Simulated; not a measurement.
System: P$_{2}$W, space group Cmc2_1, 6 atoms in the cell, P2W type.

```yaml
crystal:
  lattice:
    - [1.58245, -5.57995, 0.00000]
    - [1.58245, 5.57995, 0.00000]
    - [0.00000, 0.00000, 4.97320]
  atoms:
    - { symbol: P, position: [0.57010, 0.42990, 0.38330] }
    - { symbol: P, position: [0.42990, 0.57010, 0.88330] }
    - { symbol: P, position: [0.70200, 0.29800, 0.69970] }
    - { symbol: P, position: [0.29800, 0.70200, 0.19970] }
    - { symbol: W, position: [0.90686, 0.09314, 0.50000] }
    - { symbol: W, position: [0.09314, 0.90686, 0.00000] }
```

Level of theory: DFT PBE, spin-orbit coupling, plane waves, PAW, 8×8×6 k mesh, 420 eV cutoff, Gaussian smearing of 0.05 eV.

What will the band structure look like? The path is Γ–Y–C0|Σ0–Γ–Z–A0|E0–T–Y|Γ–S–R–Z–T.

A metal: 4 spinor bands cross the Fermi level along this path (the two partners of a degenerate pair count as two). The last band that the electron count would fill rises to 0.23 eV above the Fermi level at S, leaving holes there, and the next band dips to 0.42 eV below it between Y and C0, holding electrons: an overlap of 0.65 eV. At S the nearest levels lie 1.65 eV below and 0.23 eV above the Fermi level.

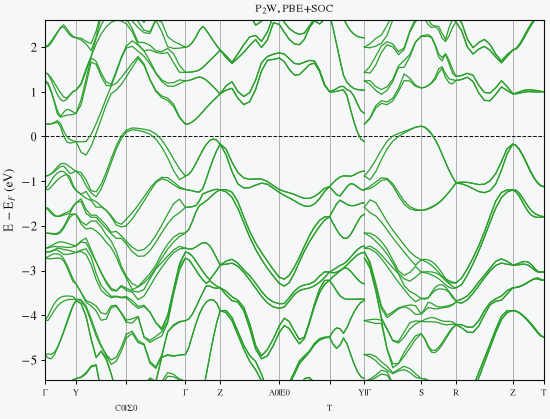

Band structure. Energies are counted from the Fermi level.

Time and hardware: the PBE single point with spin-orbit coupling behind this (6 atoms in its input) took 62 s of wall time on 8 threads of Intel Xeon Platinum 8259CL (Skylake/Cascade Lake), with a peak memory of 1.9 GiB. Command: `dft run input.yaml --threads 8 --pin off --max-ram 15360MiB --backend cpu --events-out ev --progress --plain --runs-dir out`. The host was shared, so the time is rough. The program was a development build.
